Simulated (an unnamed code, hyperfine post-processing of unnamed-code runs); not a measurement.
# Reading the 23Na spectrum of Na3CoPCO7

Calculated values: DFT, PBEsol+U, plane-wave PAW, default files (PAW set soft_2), collinear spin, scalar-relativistic (unnamed code), contact and point-dipole shifts scaled to 298 K with Θ = 0 K (a pure Curie law); spin-only moments, above the ordering temperature.

```
Co P Na O C
1.0
     5.29756    0.00000    0.00000
     0.00000    6.62278    0.00000
    -0.02706    0.00000    8.99743
Co P Na O C
2 2 6 14 2
Direct
  0.46700 0.24929 0.20627
  0.53300 0.74929 0.79373
  0.51827 0.73746 0.15172
  0.48173 0.23746 0.84828
  0.49791 0.98602 0.49539
  0.06182 0.73248 0.33082
  0.00823 0.98921 0.00738
  0.99177 0.48921 0.99262
  0.93818 0.23248 0.66918
  0.50209 0.48602 0.50461
  0.16182 0.24049 0.45019
  0.75775 0.23117 0.37434
  0.42963 0.55116 0.24695
  0.42291 0.92417 0.24102
  0.07310 0.23302 0.20742
  0.80598 0.73668 0.13398
  0.38312 0.72870 0.99784
  0.61688 0.22870 0.00216
  0.19402 0.23668 0.86602
  0.92690 0.73302 0.79258
  0.57709 0.42417 0.75898
  0.57037 0.05116 0.75305
  0.24225 0.73117 0.62566
  0.83818 0.74049 0.54981
  0.99849 0.23486 0.34318
  0.00151 0.73486 0.65682
```

23Na MAS at 2.35 T (26.5 MHz), 60 kHz, 298 K; contact and dipolar shift alone, no orbital or quadrupolar part; lines under 1.5 % of the strongest are left out. NMR lines, with heights relative to the strongest:

```csv
position (ppm),intensity
-2310.9,2.1
-62.0,99
-45.2,96
288.4,100
2220.5,1.8
```

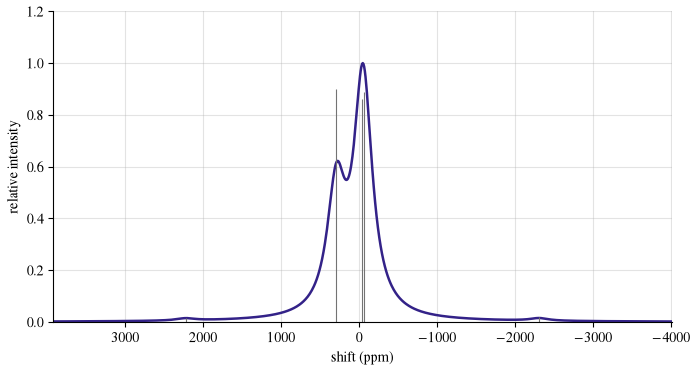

The NMR spectrum, broadened with Lorentzians of width 283 ppm; bars mark the lines.

**Question.** Which lines are isotropic ones rather than spinning sidebands, and which Na atoms give them?

Sidebands are spaced by 2266 ppm (the spinning rate over the resonance of 26.5 MHz). An isotropic line need not be the tallest: it is the area-weighted centre of its own family of sidebands, and the one that stays put when the rate is changed. Isotropic shifts: -45 ppm for atom 5 and the 1 atom equivalent to it (2 Co through links of 73° (2) and 84 to 89° (4)), reduced anisotropy 1249 ppm; 288 ppm for atom 6 and the 1 atom equivalent to it (4 Co through links of 128 to 130° (2), 154° (1) and 175° (1)), reduced anisotropy 121 ppm; -62 ppm for atom 7 and the 1 atom equivalent to it (4 Co through links of 97 to 100° (2) and 107 to 110° (2)), reduced anisotropy -701 ppm. The families' total areas stand as 1:1:1; where areas are equal the match rests on the calculation.

Measured cost: 88 s on 4 threads of Intel Xeon 6975P-C (Granite Rapids), shared host (unnamed code, SCF and fields at the nuclei, PBEsol+U, spin-polarised, Na3CoPCO7, 26 atoms, k-mesh 4×4×3, cutoff 420 eV).

[Logs are printed without paths, hosts, clocks, repeated set-up lines and the standing remarks that a program may print on its own settings, such as how far it seeks lower states.]

[Hosts, paths, dates, database ids (printed as entryN), source tags and the programs' standing remarks are cut or masked in the printed files.]
